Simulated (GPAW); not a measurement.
System: Ta₂N, space group P-3m1 (No. 164).

Structure:
```cif
data_structure
_symmetry_space_group_name_H-M 'P 1'
_symmetry_Int_Tables_number 1
_cell_length_a 3.1129
_cell_length_b 3.1129
_cell_length_c 4.8698
_cell_angle_alpha 90.000
_cell_angle_beta 90.000
_cell_angle_gamma 120.000
_cell_volume 40.87
loop_
_atom_site_label
_atom_site_type_symbol
_atom_site_fract_x
_atom_site_fract_y
_atom_site_fract_z
_atom_site_occupancy
Ta1 Ta 0.33333 0.66667 0.25471 1
Ta2 Ta 0.66667 0.33333 0.74529 1
N1 N 0.00000 0.00000 0.00000 1
```

Computed with GPAW 26.7.0: PAW DFT in plane waves, on a grid or in atomic orbitals, no spin polarisation; energies at scaled volumes of the given cell, shape and fractions fixed, counted from the fit's minimum, third-order Birch-Murnaghan fit. Level: LDA.

- k mesh: 8×8×5
- occupations: Fermi–Dirac
- smearing width: 0.05 eV
- potentials: GPAW PAW data sets (gpaw data 1.2.1)
- wave cutoff: 800 eV
- program settings: basis pw

Describe the result: the energy and pressure against volume. The volume takes the values 12.80, 13.08, 13.35, 13.62, 13.89, 14.17, 14.44 Å³/atom.

A third-order Birch–Murnaghan fit gives V0 = 12.91 Å³/atom, B0 = 317 GPa and B′ = 4.4. The energy rises from 1 meV/atom at volume 12.80 Å³/atom to 146 meV/atom at 14.44 Å³/atom. The pressure falls from 2.40 GPa at volume 12.80 Å³/atom to −28.05 GPa at 14.44 Å³/atom, and changes sign near 12.90 Å³/atom.

```json
{"volume (Å³/atom)": "12.80", "energy (meV/atom)": "1", "pressure (GPa)": "2.40"}
{"volume (Å³/atom)": "13.08", "energy (meV/atom)": "2", "pressure (GPa)": "-4.20"}
{"volume (Å³/atom)": "13.35", "energy (meV/atom)": "14", "pressure (GPa)": "-10.10"}
{"volume (Å³/atom)": "13.62", "energy (meV/atom)": "35", "pressure (GPa)": "-15.38"}
{"volume (Å³/atom)": "13.89", "energy (meV/atom)": "64", "pressure (GPa)": "-20.09"}
{"volume (Å³/atom)": "14.17", "energy (meV/atom)": "102", "pressure (GPa)": "-24.30"}
{"volume (Å³/atom)": "14.44", "energy (meV/atom)": "146", "pressure (GPa)": "-28.05"}
```

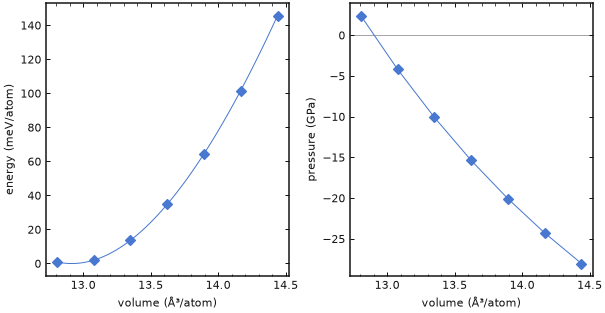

Caveats: shape and atomic fractions are frozen while scaling, which makes layered, chain and framework solids too stiff.

Cost: a run of the LDA equation of state behind this (3 atoms in its input) took 7.3 min (wall time) on one thread of Intel Xeon at 2.7 GHz. The host was shared with other jobs, which can slow a run.
